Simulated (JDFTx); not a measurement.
## Band-structure run, with input and output: CaO

- system: CaO (2 atoms in the cell)
- method: Kohn-Sham DFT of a periodic cell, PBE, PseudoDojo-SR-PBE-0.5-standard, no spin polarisation (JDFTx 1.7.0 (patched build))

The structure derives from a Materials Project entry.

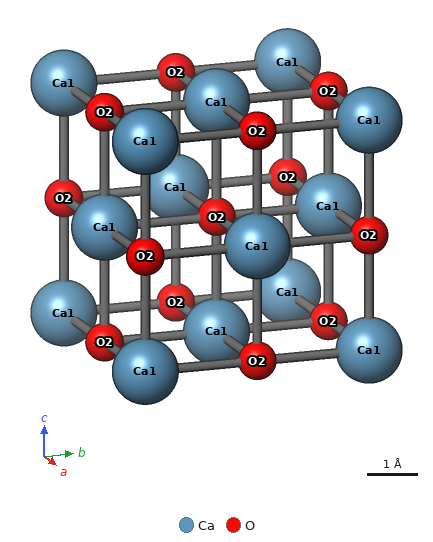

Figure 1. The structure as given in the input (ball-and-stick view of the cell 4 times as large as that of the calculation, set on its symmetry axes, seen slightly off an axis; atoms are numbered from 1 in the order of the input).

Input:
```
lattice \
    0.0000000000     4.5420619907     4.5420619907 \
    4.5420619907     0.0000000000     4.5420619907 \
    4.5420619907     4.5420619907     0.0000000000
coords-type Cartesian
ion Ca     0.0000000000     0.0000000000     0.0000000000 1
ion O      4.5420619907     4.5420619907     4.5420619907 1

ion-species pseudo/Ca.upf
ion-species pseudo/O.upf
elec-cutoff 42 336
elec-ex-corr gga-PBE
elec-smearing Fermi 0.0018374661
elec-n-bands 14
electronic-minimize nIterations 30 energyDiffThreshold 1e-06
davidson-band-ratio 1.3
forces-output-coords Cartesian
include path.kpoints
symmetries none
fix-electron-density run.$VAR

dump-name bands.$VAR
dump End Ecomponents EigStats BandEigs Kpoints Forces
```

File path.kpoints:
```
kpoint +0.0000000000 +0.0000000000 +0.0000000000 0.020000000000
kpoint +0.0714285714 +0.0000000000 +0.0714285714 0.020000000000
kpoint +0.1428571429 +0.0000000000 +0.1428571429 0.020000000000
kpoint +0.2142857143 +0.0000000000 +0.2142857143 0.020000000000
kpoint +0.2857142857 +0.0000000000 +0.2857142857 0.020000000000
kpoint +0.3571428571 +0.0000000000 +0.3571428571 0.020000000000
kpoint +0.4285714286 +0.0000000000 +0.4285714286 0.020000000000
kpoint +0.5000000000 +0.0000000000 +0.5000000000 0.020000000000
kpoint +0.5000000000 +0.0833333333 +0.5833333333 0.020000000000
kpoint +0.5000000000 +0.1666666667 +0.6666666667 0.020000000000
kpoint +0.5000000000 +0.2500000000 +0.7500000000 0.020000000000
kpoint +0.4375000000 +0.3125000000 +0.7500000000 0.020000000000
kpoint +0.3750000000 +0.3750000000 +0.7500000000 0.020000000000
kpoint +0.3281250000 +0.3281250000 +0.6562500000 0.020000000000
kpoint +0.2812500000 +0.2812500000 +0.5625000000 0.020000000000
kpoint +0.2343750000 +0.2343750000 +0.4687500000 0.020000000000
kpoint +0.1875000000 +0.1875000000 +0.3750000000 0.020000000000
kpoint +0.1406250000 +0.1406250000 +0.2812500000 0.020000000000
kpoint +0.0937500000 +0.0937500000 +0.1875000000 0.020000000000
kpoint +0.0468750000 +0.0468750000 +0.0937500000 0.020000000000
kpoint +0.0000000000 +0.0000000000 +0.0000000000 0.020000000000
kpoint +0.0833333333 +0.0833333333 +0.0833333333 0.020000000000
kpoint +0.1666666667 +0.1666666667 +0.1666666667 0.020000000000
kpoint +0.2500000000 +0.2500000000 +0.2500000000 0.020000000000
kpoint +0.3333333333 +0.3333333333 +0.3333333333 0.020000000000
kpoint +0.4166666667 +0.4166666667 +0.4166666667 0.020000000000
kpoint +0.5000000000 +0.5000000000 +0.5000000000 0.020000000000
kpoint +0.5250000000 +0.4500000000 +0.5250000000 0.020000000000
kpoint +0.5500000000 +0.4000000000 +0.5500000000 0.020000000000
kpoint +0.5750000000 +0.3500000000 +0.5750000000 0.020000000000
kpoint +0.6000000000 +0.3000000000 +0.6000000000 0.020000000000
kpoint +0.6250000000 +0.2500000000 +0.6250000000 0.020000000000
kpoint +0.5625000000 +0.2500000000 +0.6875000000 0.020000000000
kpoint +0.5000000000 +0.2500000000 +0.7500000000 0.020000000000
kpoint +0.5000000000 +0.2916666667 +0.7083333333 0.020000000000
kpoint +0.5000000000 +0.3333333333 +0.6666666667 0.020000000000
kpoint +0.5000000000 +0.3750000000 +0.6250000000 0.020000000000
kpoint +0.5000000000 +0.4166666667 +0.5833333333 0.020000000000
kpoint +0.5000000000 +0.4583333333 +0.5416666667 0.020000000000
kpoint +0.5000000000 +0.5000000000 +0.5000000000 0.020000000000
kpoint +0.4791666667 +0.4791666667 +0.5416666667 0.020000000000
kpoint +0.4583333333 +0.4583333333 +0.5833333333 0.020000000000
kpoint +0.4375000000 +0.4375000000 +0.6250000000 0.020000000000
kpoint +0.4166666667 +0.4166666667 +0.6666666667 0.020000000000
kpoint +0.3958333333 +0.3958333333 +0.7083333333 0.020000000000
kpoint +0.3750000000 +0.3750000000 +0.7500000000 0.020000000000
kpoint +0.6250000000 +0.2500000000 +0.6250000000 0.020000000000
kpoint +0.5833333333 +0.1666666667 +0.5833333333 0.020000000000
kpoint +0.5416666667 +0.0833333333 +0.5416666667 0.020000000000
kpoint +0.5000000000 +0.0000000000 +0.5000000000 0.020000000000
```

Hardware: 1 thread of Intel Xeon @ 2.50GHz (Skylake/Cascade Lake), 16 GiB of memory available, shared host.

Command:
```bash
jdftx -c 1 -i bands.in -o bands.out
```

The program's output:
```
*************** JDFTx 1.7.0 (patched build) ***************

Input parsed successfully to the following command list (including defaults):
[... the input with its defaults ...]

---------- Initializing the Grid ----------
R =
[            0      4.54206      4.54206  ]
[      4.54206            0      4.54206  ]
[      4.54206      4.54206            0  ]
unit cell volume = 187.408
G =
[  -0.691667   0.691667   0.691667  ]
[   0.691667  -0.691667   0.691667  ]
[   0.691667   0.691667  -0.691667  ]
Minimum fftbox size, Smin = [  56  56  56  ]
Chosen fftbox size, S = [  56  56  56  ]

---------- Initializing tighter grid for wavefunction operations ----------
R =
[            0      4.54206      4.54206  ]
[      4.54206            0      4.54206  ]
[      4.54206      4.54206            0  ]
unit cell volume = 187.408
G =
[  -0.691667   0.691667   0.691667  ]
[   0.691667  -0.691667   0.691667  ]
[   0.691667   0.691667  -0.691667  ]
Minimum fftbox size, Smin = [  40  40  40  ]
Chosen fftbox size, S = [  40  40  40  ]

---------- Exchange Correlation functional ----------
Initalized PBE GGA exchange.
Initalized PBE GGA correlation.

---------- Setting up pseudopotentials ----------
Width of ionic core gaussian charges (only for fluid interactions / plotting) set to 0

Reading pseudopotential file 'pseudo/Ca.upf':
  'Ca' pseudopotential, 'PBE' functional
  Generated using ONCVPSP code by D. R. Hamann
  10 valence electrons, 3 orbitals, 6 projectors, 1001 radial grid points, with lMax = 2
    3S    l: 0   occupation:  2.0   eigenvalue: -1.730591
    3P    l: 1   occupation:  6.0   eigenvalue: -1.029278
    4S    l: 0   occupation:  2.0   eigenvalue: -0.138412
  Core radius for overlap checks: 1.78 bohrs.

Reading pseudopotential file 'pseudo/O.upf':
  'O' pseudopotential, 'PBE' functional
  Generated using ONCVPSP code by D. R. Hamann
  6 valence electrons, 2 orbitals, 5 projectors, 936 radial grid points, with lMax = 2
    2S    l: 0   occupation:  2.0   eigenvalue: -0.880572
    2P    l: 1   occupation:  4.0   eigenvalue: -0.331869
  Core radius for overlap checks: 1.39 bohrs.

Initialized 2 species with 2 total atoms.

Folded 50 k-points by 1x1x1 to 50 k-points.

---------- Setting up k-points, bands, fillings ----------
No reducable k-points.
Computing the number of bands and number of electrons
Calculating initial fillings.
nElectrons:  16.000000   nBands: 14   nStates: 50

----- Setting up reduced wavefunction bases (one per k-point) -----
average nbasis = 2437.280 , ideal nbasis = 2436.448

---------- Setting up ewald sum ----------
Optimum gaussian width for ewald sums = 2.062926 bohr.
Real space sum over 1331 unit cells with max indices [  5  5  5  ]
Reciprocal space sum over 2197 terms with max indices [  6  6  6  ]

---------- Allocating electronic variables ----------
Reading n from file 'run.n' ... done
Initializing wave functions:  linear combination of atomic orbitals
Note: number of bands (14) exceeds available atomic orbitals (9)

----------- Band structure minimization -------------
Minimization will be done independently for each quantum number.

---- Minimization of quantum number:     0  [ +0.0000000 +0.0000000 +0.0000000 ]  0.040000000 ----
BandDavidson: Iter:   0  Eband: +0.158149409671140
BandDavidson: Iter:   1  Eband: +0.100148961078688  dEband: -5.800045e-02
BandDavidson: Iter:   2  Eband: +0.081019270686687  dEband: -1.912969e-02
BandDavidson: Iter:   3  Eband: +0.071390127191485  dEband: -9.629143e-03
[... 830 lines of inner loops ...]
BandDavidson: Iter:  13  Eband: +0.071734644456044  dEband: -1.110732e-06
BandDavidson: Iter:  14  Eband: +0.071734309618766  dEband: -3.348373e-07
BandDavidson: Converged (dEband<1.000000e-06)
	FillingsUpdate:  mu: +0.371097841  nElectrons: 16.000000

Dumping 'bands.eigStats' ...
	eMin: -1.097800 at state 0 ( [ +0.000000 +0.000000 +0.000000 ] spin 0 )
	HOMO: +0.286129 at state 20 ( [ +0.000000 +0.000000 +0.000000 ] spin 0 )
	mu  : +0.371098
	LUMO: +0.420680 at state 49 ( [ +0.500000 +0.000000 +0.500000 ] spin 0 )
	eMax: +0.797355 at state 33 ( [ +0.500000 +0.250000 -0.250000 ] spin 0 )
	HOMO-LUMO gap: +0.134551
	Optical gap  : +0.148264 at state 49 ( [ +0.500000 +0.000000 +0.500000 ] spin 0 )
Done!
```

Results in brief:

```tsv
quantity	value
outcome	converged
space group (tolerance 0.01 Å)	Fm-3m (225)
electrons treated	16
gap on the band path	3.66 eV
wall time	27 s
peak memory	0.09 GiB
```
